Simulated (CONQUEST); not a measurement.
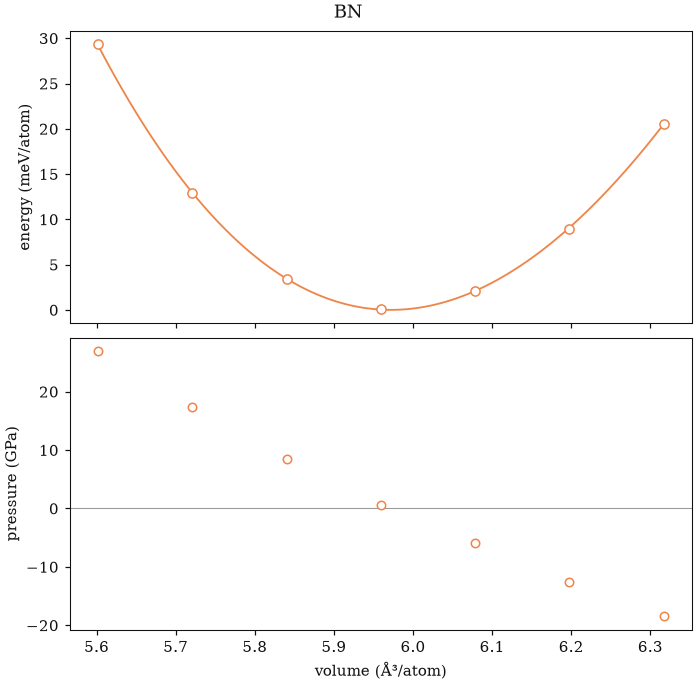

The figure shows the energy and pressure against volume for BN, space group F-43m (No. 216).

Cell as given: a = 2.564 Å, b = 2.564 Å, c = 3.626 Å, α = 90.00°, β = 90.00°, γ = 90.00°; 4 atoms.

Computed with CONQUEST 1.3: DFT in numerical atomic orbitals with pseudopotentials, no spin polarisation; energies at scaled volumes of the given cell, shape and fractions fixed, counted from the fit's minimum, third-order Birch-Murnaghan fit. Level: PBE.

k mesh 10×10×7; occupations Fermi–Dirac; smearing width 0.05 eV; potentials PseudoDojo NC PBE; program settings basis DZP, grid points 32,32,40.

The numbers behind the figure:

```csv
volume (Å³/atom),energy (meV/atom),pressure (GPa)
5.6017,29.32,26.97
5.7209,12.91,17.31
5.8401,3.44,8.51
5.9593,0.14,0.61
6.0785,2.11,-5.88
6.1977,8.92,-12.56
6.3168,20.54,-18.48
```

Time and hardware: the PBE equation of state behind this took 16 min of wall time on one thread of Intel Xeon Platinum 8488C (Sapphire Rapids). The host was shared with other jobs, which can slow a run.
